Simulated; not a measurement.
YTa26N27: single-point calculation (part 1 of 2)

- system: YTa26N27 (defect cell, 54 atoms in the cell)
- method: DFT PBE, scalar-relativistic, plane waves, PAW, spin-polarised

The structure derives from an entry of the Crystallography Open Database.

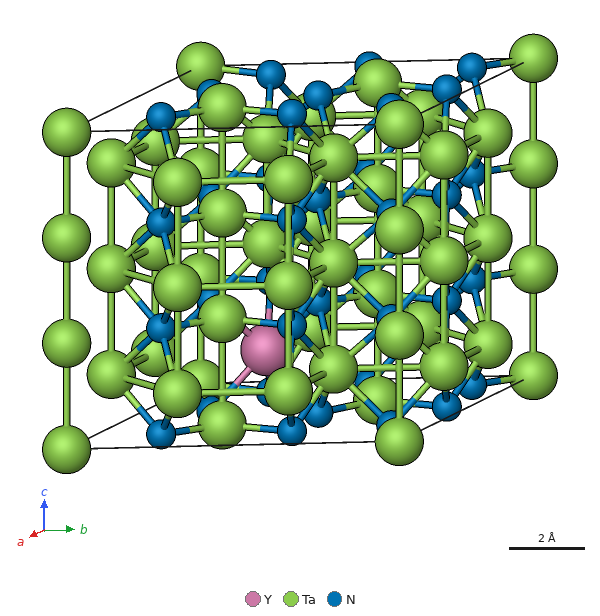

The input geometry (ball-and-stick view of the cell of the calculation, seen slightly off an axis). An atom can appear more than once, as a periodic image.

### The input
```yaml
crystal:
  lattice:
    - [7.794, 4.499868, 0.0]
    - [-7.794, 4.499868, 0.0]
    - [0.0, 0.0, 8.733]
  atoms:
    - { symbol: "Y", position: [0.3336575199, 0.3341164621, 0.1666817715] }
    - { symbol: Ta, position: [0.3336585814, 0.3341131995, 0.5016350333] }
    - { symbol: Ta, position: [0.3336602603, 0.3341139593, 0.8317305756] }
    - { symbol: Ta, position: [0.6669946499, 0.0007796125, 0.1666828395] }
    - { symbol: Ta, position: [0.6669959827, 0.0007823424, 0.5002935516] }
    - { symbol: Ta, position: [0.6669977954, 0.0007847522, 0.8330736737] }
    - { symbol: Ta, position: [0.000324881, 0.6674456099, 0.1666813231] }
    - { symbol: Ta, position: [0.0003238849, 0.6674454934, 0.4997994437] }
    - { symbol: Ta, position: [0.0003288485, 0.6674504781, 0.8335641963] }
    - { symbol: Ta, position: [0.3342327036, 0.9992319907, 0.1666826944] }
    - { symbol: Ta, position: [0.3343185499, 0.9990050224, 0.5008941851] }
    - { symbol: Ta, position: [0.3343206489, 0.9990054139, 0.8324690134] }
    - { symbol: Ta, position: [0.6685418347, 0.6695677048, 0.1666814796] }
    - { symbol: Ta, position: [0.6687682561, 0.6698807855, 0.5008968234] }
    - { symbol: Ta, position: [0.6687674032, 0.6698818588, 0.8324715252] }
    - { symbol: Ta, position: [-0.0017954867, 0.3335404188, 0.1666838946] }
    - { symbol: Ta, position: [-0.0021054877, 0.3334558221, 0.5008938602] }
    - { symbol: Ta, position: [-0.0021005789, 0.3334586651, 0.8324690615] }
    - { symbol: Ta, position: [0.0005331662, 0.001042941, -0.0009312673] }
    - { symbol: Ta, position: [0.0005331495, 0.0010456285, 0.3342896603] }
    - { symbol: Ta, position: [0.0013202491, 0.0012034288, 0.6666818423] }
    - { symbol: Ta, position: [0.3337181071, 0.6672426901, -0.0009252693] }
    - { symbol: Ta, position: [0.3337159231, 0.6672395123, 0.3342980186] }
    - { symbol: Ta, position: [0.3330842841, 0.6664544789, 0.6666833442] }
    - { symbol: Ta, position: [0.6667327101, 0.3340552035, -0.0009305756] }
    - { symbol: Ta, position: [0.6667328056, 0.3340607979, 0.3342942239] }
    - { symbol: Ta, position: [0.6665734768, 0.334688676, 0.6666820754] }
    - { symbol: "N", position: [0.1315925716, 0.8692536555, 3.81613e-05] }
    - { symbol: "N", position: [0.1315906055, 0.869251536, 0.3333249583] }
    - { symbol: "N", position: [0.1311085871, 0.8689253415, 0.6666825331] }
    - { symbol: "N", position: [0.4710483449, 0.544031773, -0.0087942895] }
    - { symbol: "N", position: [0.4710521007, 0.5440307356, 0.3421608381] }
    - { symbol: "N", position: [0.465998847, 0.5379351921, 0.6666830552] }
    - { symbol: "N", position: [0.7961466614, 0.2026930946, -0.0005576036] }
    - { symbol: "N", position: [0.7961446387, 0.2026960827, 0.3339222864] }
    - { symbol: "N", position: [0.7960266308, 0.2028644658, 0.6666811866] }
    - { symbol: "N", position: [0.4061865641, 0.1967162259, -0.008788041] }
    - { symbol: "N", position: [0.4061866381, 0.1967241053, 0.3421604668] }
    - { symbol: "N", position: [0.4051424911, 0.2017752311, 0.6666809924] }
    - { symbol: "N", position: [0.7397549432, 0.8716278072, -0.0005565133] }
    - { symbol: "N", position: [0.7397592977, 0.8716307783, 0.3339184081] }
    - { symbol: "N", position: [0.7400470287, 0.8717495486, 0.6666838717] }
    - { symbol: "N", position: [0.0708723913, 0.536186539, 4.33425e-05] }
    - { symbol: "N", position: [0.0708702513, 0.5361851606, 0.3333229752] }
    - { symbol: "N", position: [0.0710211088, 0.5366685831, 0.6666805123] }
    - { symbol: "N", position: [0.1237387461, 0.2615845129, -0.0087960538] }
    - { symbol: "N", position: [0.1237403376, 0.2615936873, 0.3421517767] }
    - { symbol: "N", position: [0.1298352405, 0.2626303601, 0.6666837281] }
    - { symbol: "N", position: [0.4650863921, 0.9280181085, -0.0005559136] }
    - { symbol: "N", position: [0.4650846547, 0.9280182003, 0.3339197878] }
    - { symbol: "N", position: [0.4649140596, 0.9277316199, 0.6666844942] }
    - { symbol: "N", position: [0.7985216905, 0.5969032632, 3.95218e-05] }
    - { symbol: "N", position: [0.7985213159, 0.5969050807, 0.3333243371] }
    - { symbol: "N", position: [0.7988514535, 0.5967531778, 0.6666853864] }
magnetization:
  spin_polarized: true
basis:
  ecutwfc: 420
  fft_grid_basis: typed
kpoints:
  mp_grid: { grid: [3, 3, 2] }
hamiltonian:
  xc: pbe
  pseudopotentials: { kind: paw }
scf:
  occupations: { method: gaussian, width: 0.05 }
  n_extra_bands: 20
output:
  forces: true
  stress: false
  eigenvalues: true
  bader: false
  write_density: false
  volumetric_format: npy
  populations: true
  band_densities:
    - { e_range: [-0.25, 0.25] }
    - { e_range: [-1.2, 0.0] }
    - { e_range: [0.0, 1.2] }
  dos:
    e_range: [-30, 8]
    de: 0.02
    method: { smearing: { sigma: 0.03, scheme: gaussian } }
    projected: { site_lists: { "N": ["N"], Ta: [Ta], "Y": ["Y"] } }
checkpoint:
  read: start.run
  write: ck
  compress: false
  write_wavefunctions: false
  write_every: 100000
```

Hardware: 8 threads of Arm Neoverse V2, 24 GiB of memory available, shared host.

Launched with:
```bash
dft run input.yaml --threads 8 --pin off --max-ram 16384MiB --backend cpu --events-out ev --progress --plain --runs-dir out
```

### Output
```
Warning: the atoms were moved onto the symmetric positions of the space group found under crystal.symmetry.tolerance 1.0e-5 (fractional; no operation is sought that the atoms, as they stand in a round, miss by more than twice it, and no atom is moved by as much as it), and the run uses the moved positions. Before a round's move an operation carried an atom to 1.17e-4 Å from where it should land, the largest such distance. Atom 46 (counting from 0) moved farthest, by 7.48e-5 Å; the longest move in fractions of the cell, of whichever atom, is 0.81 of the tolerance, in 1 round. To run the atoms as typed, lower crystal.symmetry.tolerance until the operations that they miss are no longer found, or set crystal.symmetry.detect: false (a key that needs symmetry detection or time reversal refuses this as the deck is read). The positions used, in the order of the run's atom list: position: [0.33366069835555556, 0.3341143854648148, 0.16668242969444444]; position: [0.33366069835555556, 0.3341143854648148, 0.5016346585444446]; position: [0.33366069835555556, 0.3341143854648148, 0.8317302008444444]; position: [0.6669940316888889, 0.0007810521314814774, 0.16668242969444444]; position: [0.6669940316888889, 0.0007810521314815164, 0.5002923686444445]; position: [0.6669940316888889, 0.0007810521314815164, 0.8330724907444444]; position: [0.00032736502222219086, 0.6674477187981481, 0.16668242969444444]; position: [0.0003273650222222378, 0.6674477187981481, 0.4998000533944445]; position: [0.0003273650222222378, 0.6674477187981481, 0.8335648059944445]; position: [0.3342334166555556, 0.9992324689648149, 0.16668242969444444]; position: [0.3343193144555555, 0.9990067559981481, 0.5008949744611111]; position: [0.3343193144555555, 0.9990067559981481, 0.8324698849277778]; position: [0.6685426148555556, 0.6695690202648148, 0.16668242969444444]; position: [0.6687683278222222, 0.6698806310314814, 0.5008949744611111]; position: [0.6687683278222222, 0.6698806310314814, 0.8324698849277778]; position: [-0.0017939364444445008, 0.33354166716481476, 0.16668242969444444]; position: [-0.0021055472111111517, 0.33345576936481486, 0.5008949744611111]; position: [-0.002105547211111077, 0.33345576936481486, 0.8324698849277778]; position: [0.0005331315222222118, 0.0010435323981481338, -0.0009290728055555387]; position: [0.0005331315222222118, 0.0010435323981481338, 0.3342939321944445]; position: [0.0013210214888889039, 0.001200971198148162, 0.6666824296944445]; position: [0.3337174121222222, 0.6672419522981482, -0.0009290728055555457]; position: [0.3337174121222222, 0.6672419522981482, 0.3342939321944445]; position: [0.33308696095555557, 0.6664540623314815, 0.6666824296944445]; position: [0.6667315514222222, 0.33405767169814815, -0.0009290728055555937]; position: [0.6667315514222222, 0.33405767169814815, 0.3342939321944445]; position: [0.6665741126222222, 0.3346881228648148, 0.6666824296944445]; position: [0.13159016752222225, 0.8692532401481482, 4.055552777778576e-5]; position: [0.13159016752222225, 0.8692532401481482, 0.3333243038611111]; position: [0.13110794112222227, 0.8689231900314816, 0.6666824296944445]; position: [0.47105390350555554, 0.5440337681148149, -0.008792814622222183]; position: [0.47105390350555554, 0.5440337681148149, 0.34215767401111113]; position: [0.46600027685555556, 0.5379367893314815, 0.6666824296944445]; position: [0.7961436944555556, 0.20269334978148149, -0.000555989105555511]; position: [0.7961436944555556, 0.20269334978148149, 0.3339208484944444]; position: [0.7960255791888889, 0.20286368089814819, 0.6666824296944445]; position: [0.4061868758555556, 0.19672118031481484, -0.008792814622222266]; position: [0.4061868758555556, 0.19672118031481484, 0.34215767401111113]; position: [0.40514352372222223, 0.2017748069648148, 0.6666824296944445]; position: [0.7397566665722223, 0.8716313893648148, -0.0005559891055555726]; position: [0.7397566665722223, 0.8716313893648148, 0.3339208484944444]; position: [0.7400451129555555, 0.8717495046314815, 0.6666824296944445]; position: [0.07087008387222223, 0.5361849162981481, 4.055552777778576e-5]; position: [0.07087008387222223, 0.5361849162981481, 0.3333243038611111]; position: [0.07102226015555559, 0.5366671426981482, 0.6666824296944445]; position: [0.12374131570555555, 0.2615882079648148, -0.008792814622222199]; position: [0.12374131570555555, 0.2615882079648148, 0.34215767401111113]; position: [0.12983829448888892, 0.26263156009814814, 0.6666824296944445]; position: [0.46508173403888886, 0.9280184172481482, -0.000555989105555565]; position: [0.46508173403888886, 0.9280184172481482, 0.3339208484944444]; position: [0.4649114029222222, 0.9277299708648148, 0.6666824296944445]; position: [0.7985218436722222, 0.5969049999481482, 4.055552777778576e-5]; position: [0.7985218436722222, 0.5969049999481482, 0.3333243038611111]; position: [0.7988518937888889, 0.5967528236648149, 0.6666824296944445]; The lattice was moved too: crystal.lattice keeps the space group found at crystal.symmetry.tolerance 1.0e-5 only nearly: the operation that it misses by the most changes a squared length by the fraction 7.45e-10. The run uses the lattice that is a stretch of the typed one, with no rotation, onto the one that keeps every operation to a double's rounding (on a very oblique basis the stretch itself rounds by more); the deck's lattice vector that moved farthest moved by 1.94e-9 Å. To run the lattice as typed, set crystal.symmetry.detect: false, as for the atoms. crystal.lattice made exact, in Å and degrees: [[7.794000001676674, 4.499867999031972, 0.0], [-7.794000001676674, 4.499867999031972, 0.0], [0.0, 0.0, 8.733]]. Pasted over the deck's crystal.lattice, beside positions in fractional coordinates, it runs the same cell (given as lengths and angles, that cell in the form's own orientation, a rigid turn of the misfit's size from the one run here, for which a checkpoint.post_process_only pass over this run's state can be refused: where this run relaxes nothing, give such a pass this deck's own crystal.lattice, as typed; behind a relaxation, as crystal.lattice, the state's own cell, identity.cell in its checkpoint.json), and a matrix so pasted ends this notice, except on a very skew basis of the lattice, where the rounding of the pasted numbers themselves can read as a misfit: the cell is then moved again, and that move is told again. The lattice as run is in this notice's lattice.as_run_ang field (Run.prep()["deck_notices"] in Python, the deck_notice line of an events file, deck_notices of dft run --dry-run=json, or deck_notices in record.json in the deck's checkpoint.write directory).
Warning: checkpoint.read: spin seed differs: saved e8aaf0161540…, current fabeab18c3a5…; the loaded state replaces the seed-built initial guess (but the starting_ns of a DFT+U solve that opens without the state's occupation matrices), so the run may converge into the producing seed's basin, or, where the symmetry group that follows from this deck's starting moments and starting_ns does not hold the saved magnetisation, lose that magnetisation at its first build. Where atoms have moved since the state was saved, this difference can also decide whether moments are moved with them. A self-consistent run of this deck without the state starts from its starting moments and, under a DFT+U term, its starting_ns
scf.n_extra_bands = 20 over 242 filled bands (N_el = 484.0): the run solves 262 bands
Engine: dft, aarch64-unknown-linux-gnu
Pseudopotentials: kind: paw
Pseudopotential: Y, paw, valence charge 11, recommended cutoff 420 eV (normal), Y.paw
Pseudopotential: Ta, paw, valence charge 13, recommended cutoff 420 eV (normal), Ta.paw
Pseudopotential: N, paw, valence charge 5, recommended cutoff 420 eV (normal), N.paw
Functional definition: PBE
  parameter kappa = 0.804
  parameter beta = 0.06672455060314922
  exchange = pbe_x(kappa = kappa, mu = beta*pi^2/3)
  correlation = pbe_c(beta = beta)
Crystal: 54 atoms, lattice volume = 612.567 Å³
Basis set: ecut = 420 eV, 11897 PW (Γ), exchange–correlation on 128×128×120 points (8 copies of the dense FFT grid, shifted against one another)
Bands: 262, of which v1, the nominal top of the filled ones, is band 242 counted from 1 (241 counted from 0)
Symmetry: 6 space group operations
Space group: P-6 (ITA 174), of the structure as read, at distance tolerance 8.5e-5 Å
k-points: 6 of 18 (time reversal used)
Non-local potential: Y, projectors of the file, l = 0: 3, l = 1: 2, l = 2: 2, l = 3: 1
Non-local potential: Ta, projectors of the file, l = 0: 3, l = 1: 2, l = 2: 2, l = 3: 1
Non-local potential: N, projectors of the file, l = 0: 2, l = 1: 2, l = 2: 1
PAW form: soft (Blöchl's): semilocal exchange-correlation on the pseudo side does not see the compensation charge
PAW one-centre angular grid: Y, 590 points (default); XC on 64 Gauss nodes
PAW one-centre angular grid: Ta, 590 points (default); XC on 64 Gauss nodes
PAW one-centre angular grid: N, 110 points (default); XC on 64 Gauss nodes
Initial density: read from a saved state, or passed on in memory by an earlier SCF of this step, an earlier step, the calling program or the single point that the run made first
Stability of the state it starts from, as read at its close in the collinear treatment: not read negative (Ritz values of 1 − χ₀K, real part plus size of imaginary part, from 1.1 to 1.1, by its mixing steps under the symmetry group of the SCF that read it); its run was given moments
Initial wavefunctions: pseudopotential atomic-orbital guess
Functional: x = pbe(κ = 0.804, μ = 0.2195149727645171), c = pbe(β = 0.06672455060314922)
iter 1 solved again at ethr=3.45e-8 eV; its pass at ethr=3.10e-3 eV (dr2=1.67e-4 eV) is discarded
SCF iter   1: F=—  HF=-272518.254420 eV  |F-HF|=—  |Δ(HF+E_count)|=         —  Δρ=1.68e-6 (↑1.68e-6 ↓1.65e-6)  dr2=8.62e-8  dr2_m=7.99e-12  M=0.000 μB ∫|m|=0.000 μB  β_m=0.30  ethr=3.45e-8  ⟨swp⟩=4.0  Hψ=23232  notcnv=0
preconditioner: auto → Resta (q_TF=auto, 2.623 Å⁻¹)  ε∞=8.8  [insulator: Δε(μ)=0.187 eV  Ē_g=8.894 eV  σ=0.050 eV  W_gap=0.99  n_scr=198 (ndim 8)  ℏωp=24.8 eV  f_vac=0.000  D(μ)=0.33/eV (n_scr^D=0)  ε∞_Penn≈8.8]
spin=Collinear: Resta preconditioning applied to the charge; magnetization (m = ρ↑ − ρ↓) channel mixes plain (no charge-response kernel on spin).
SCF iter   2: F=—  HF=-272518.254891 eV  |F-HF|=—  |Δ(HF+E_count)|=   4.71e-4  Δρ=7.43e-7 (↑7.43e-7 ↓7.24e-7)  dr2=1.64e-8  dr2_m=4.96e-12  M=0.000 μB ∫|m|=0.000 μB  β_m=0.40  ethr=1.78e-11  ⟨swp⟩=9.0  Hψ=11806  notcnv=0
SCF iter   3: F=-272518.254891 eV  HF=-272518.254891 eV  |F-HF|=5.82e-11  |Δ(HF+E_count)|=   1.98e-9  Δρ=2.60e-7 (↑2.60e-7 ↓2.56e-7)  dr2=1.40e-9  dr2_m=1.74e-12  M=0.000 μB ∫|m|=0.000 μB  ethr=3.39e-12  ⟨swp⟩=1.0  Hψ=7940  notcnv=0
SCF 1 converged in 3 iterations: F = -272518.254891 eV  dr2 = 1.40e-9
  greatest PAW one-centre occupation: 1.000 electrons in one spin orbital (limit 2), on the Ta atom at site 26 (counted from 0), in its partial waves of l = 0
NSCF: frozen V_eff on 6 k-points
SCF converged after 3 iterations
Magnetization: 0.0000 μB (242.0000 up, 242.0000 down)
Absolute magnetization: 0.0000 μB (∫|ρ↑−ρ↓|, with the PAW one-centre terms)
Spin contamination: 0.0000 ħ² per cell (⟨S²⟩ above its minimum at these occupations)
Per-site moments (μB) at R_I (Å): [(1.0991209429574833e-8, 0.9325046090221647), (-8.105147045314053e-9, 0.8920059781395869), (-8.105146990549249e-9, 0.8920059781395873), (1.9474665663082034e-8, 0.8917985604977946), (-1.3949702492636991e-8, 0.8896918801830799), (-1.3949702496932755e-8, 0.8896918801830797), (1.6902833620466678e-8, 0.8910795377898036), (5.854678914586164e-9, 0.8906764884306753), (5.854678903702371e-9, 0.890676488430675), (1.4584684027036085e-8, 0.8922668774066012), (-1.3124650506588204e-9, 0.860864450512146), (-1.3124650290208284e-9, 0.8608644505121459), (1.4584684048974154e-8, 0.8922668774066008), (-1.3124650585727563e-9, 0.8608644505121459), (-1.31246503574924e-9, 0.8608644505121459), (1.458468399246206e-8, 0.8922668774066006), (-1.3124650600372924e-9, 0.860864450512146), (-1.3124650852059819e-9, 0.860864450512146), (1.2561433171343128e-8, 0.838411762339791), (1.2561433156932107e-8, 0.838411762339791), (6.00841271144229e-8, 0.8400201262909317), (1.2561433119595629e-8, 0.838411762339791), (1.2561433080867903e-8, 0.838411762339791), (6.008412707532367e-8, 0.8400201262909309), (1.25614331637983e-8, 0.8384117623397912), (1.2561433183748574e-8, 0.8384117623397912), (6.008412712308496e-8, 0.8400201262909313), (-1.8676884605418564e-8, 0.8450690465663507), (-1.8676884610128673e-8, 0.8450690465663507), (-1.442729423740163e-8, 0.842557250747276), (-1.6435886899823063e-7, 0.8385466923446605), (-1.6435886900208007e-7, 0.8385466923446605), (1.9269264052706202e-8, 0.8405454879339763), (1.3032951544770363e-8, 0.8384117623397912), (1.3032951552843217e-8, 0.8384117623397912), (9.24903484830777e-9, 0.8400201262909313), (-1.643588690872644e-7, 0.8385466923446604), (-1.6435886902598596e-7, 0.8385466923446604), (1.9269264003375522e-8, 0.840545487933976), (1.3032951608053698e-8, 0.838411762339791), (1.30329515977175e-8, 0.838411762339791), (9.249034911458642e-9, 0.8400201262909317), (-1.8676884380083587e-8, 0.8450690465663513), (-1.8676884366722056e-8, 0.8450690465663513), (-1.442729399092242e-8, 0.8425572507472764), (-1.6435886902548494e-7, 0.8385466923446605), (-1.643588690326913e-7, 0.8385466923446605), (1.926926402914998e-8, 0.840545487933976), (1.3032951696585894e-8, 0.838411762339791), (1.3032951693061383e-8, 0.838411762339791), (9.249034988011139e-9, 0.8400201262909309), (-1.867688445860918e-8, 0.8450690465663512), (-1.8676884460806138e-8, 0.8450690465663512), (-1.4427294064602576e-8, 0.8425572507472766)]
Free energy (F): -272518.254891 eV
Harris-Foulkes:  -272518.254891 eV  (|F-HF|=5.82e-11)
Internal energy: -272518.254478 eV  (E = F + TS)
E sigma→0 (E₀):  -272518.254684 eV
Entropy (-TS):   -0.000413 eV (-0.008 meV/atom)
Fermi energy:    19.419544 eV
--- Per-component energies (eV) ---
  E_band       = -1877.208975
  E_kinetic    = 13449.066248
  E_local      = -18214.386621  (includes V_loc(G=0)·N_el)
  E_nonlocal   = 1661.697221
  E_hartree    = 6188.252705
  E_xc         = -7515.387819
  E_vxc        = -7621.272237  (∫ρ·V_xc dr)
  E_paw        = -224588.911348  (= ΣΔE_a)
  E_vpaw       = -3528.826423  (= ΣTr[D̂ρ^β])
  E_aug_tail   = 0.007449  (compensation charges beyond the density's cutoff)
  E_ewald      = -43498.592312
  E_smearing   = -0.000413  (= −TS)
  E_closure    = 0.000000  (closes the sum)
  Σ components = -272518.254891   (vs F -272518.254891, Δ=0.00e0)
```

Cost: the run behind this (54 atoms in its input, 3 SCF iterations) needed 5.3 min of wall time on 8 threads of Arm Neoverse V2. The machine was shared, and the program was a development build.
